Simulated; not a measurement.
# Electron bands of KZnF₃

KZnF₃, cubic, space group Pm3̄m (No. 221), a = 4.050 Å. The plot shows bands taken from a PBE calculation by the program (a plane-wave cutoff of 420 eV and 6 × 6 × 6 k-points). Dots are the computed points. Zero is the top of the valence band.

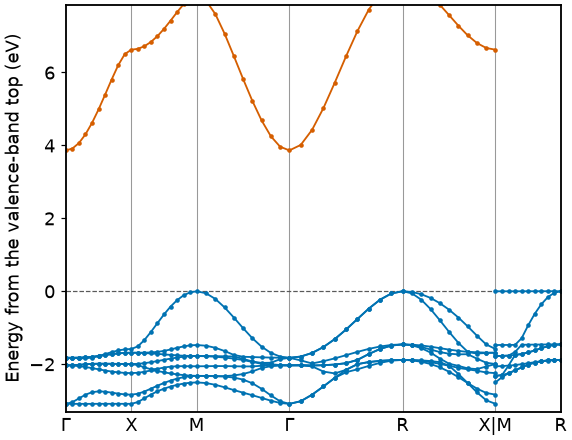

**Where on the path is the highest filled state?** At R. Another maximum, at M, lies only 1 meV lower.

**Where does the lowest empty state lie?** At Γ.

**Is the gap on this path direct, and how large is it?** Indirect, 3.86 eV; the smallest vertical gap is 5.69 eV.

PBE as a rule gives too small a gap, so the measured one is probably larger.

The run (SCF and bands, PBE, KZnF3, 5 atoms, k-mesh 6×6×6, cutoff 420 eV) took 0.91 s on 4 threads of Intel Xeon 6975P-C (Granite Rapids), shared host.
